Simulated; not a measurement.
Consider Gd2BiO2, space group I4/mmm.

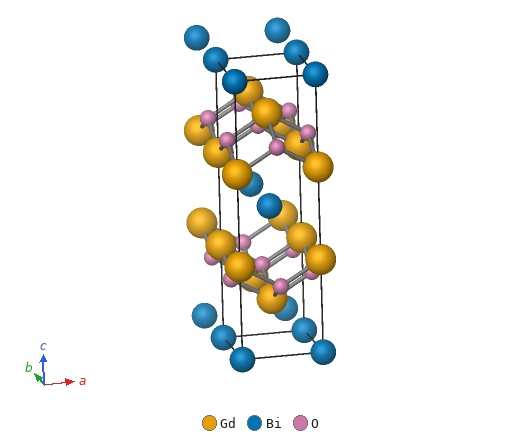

The structure (gadolinium orange, bismuth blue, oxygen pink). 1×2×1 conventional cells are drawn. Some periodic images of atoms are drawn too.

It takes space group I4/mmm (No. 139, tetragonal). Conventional cell: a = 3.912 Å, b = 3.912 Å, c = 13.630 Å, α = 90.00°, β = 90.00°, γ = 90.00°. Gd has 4 O at 2.26 Å nearest. Nearest to Bi lie 8 Gd at 3.58 Å. O has 4 Gd at 2.26 Å nearest. Farther neighbours and most contacts between anions are not listed.

```xyz
5
Lattice="-1.9560 1.9560 6.8152 1.9560 -1.9560 6.8152 1.9560 1.9560 -6.8152" Properties=species:S:1:pos:R:3 pbc="T T T"
Gd    0.0000    0.0000    9.0828
Gd    0.0000    0.0000    4.5475
Bi    0.0000    0.0000    0.0000
O     0.0000    1.9560    3.4076
O     1.9560    0.0000    3.4076
```

Method: PBEsol with U = 6 eV on Gd f; plane-wave spin-polarised DFT, collinear, default PAW files, self-consistent single point. Settings: cutoff 420 eV, 10×10×10 k-mesh, Fermi-Dirac occupations, smearing width 0.05 eV, search for lower states off, initial order antiferro +-, supercell matrix ([1, 0, 0], [0, 1, 0], [0, 0, 1]), start orbitals atoms, PAW set soft 2, starting moments 7 -7 0 0 0 μB. Functional: PBEsol with U = 6 eV on Gd f. The cell is a computed entry of a database, at its computed volume; whether it is the phase that this substance takes at low temperature was not checked, so the results belong to this structure alone. The program's own search for lower states was off in the run that this rests on. The 4f shell is half filled, so it carries no orbital moment to first order.

What does the calculation give for the site moment?

By Hund's rule a half-filled 4f shell holds seven parallel spins, so Gd carries about 7 μB. Opposed moments of equal size cancel, so the cell has no net moment. Symmetry leaves 3 kinds of site among the 5 atoms, and equivalent atoms carry values of equal size. Of the site moment by atom, the largest in size is 6.85 μB, on Gd1.

Site moment by atom:

```tsv
atom	site moment (μB)
Gd1	6.85
Gd2	-6.85
Bi3	0.00
O4	0.00
O5	0.00
```

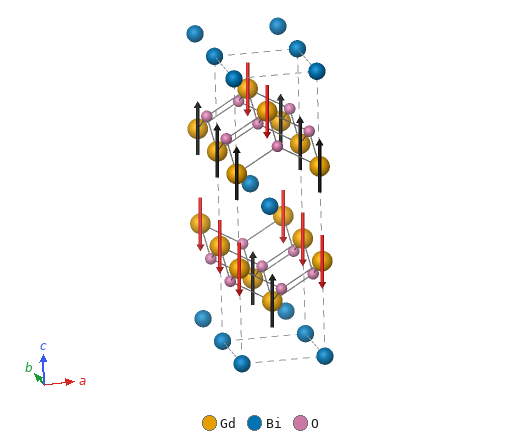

Site moment as arrows, the longest 6.85 μB. Up and down stand for the sign. Arrows give size and sign along the axis of quantisation, drawn up and down the page. The two directions have two colours. 1×2×1 conventional cells are drawn.

Measured cost: 64 s on 4 threads of Arm Neoverse V1, shared host (SCF, PBEsol+U, spin-polarised, Gd2BiO2, 5 atoms, k-mesh 10×10×10, cutoff 420 eV).

[Logs and program files are shortened in this print: banners, set-up blocks, solver, clock and traceback lines can be left out without a mark of their own.]

[Logs are printed without paths, hosts, clocks, repeated set-up lines and the standing remarks that a program may print on its own settings, such as how far it seeks lower states.]

[Hosts, paths, dates, database ids (printed as entryN), source tags and the programs' standing remarks are cut or masked in the printed files.]

[Where a cell is said to come from a database of computed structures, the database is the Materials Project.]
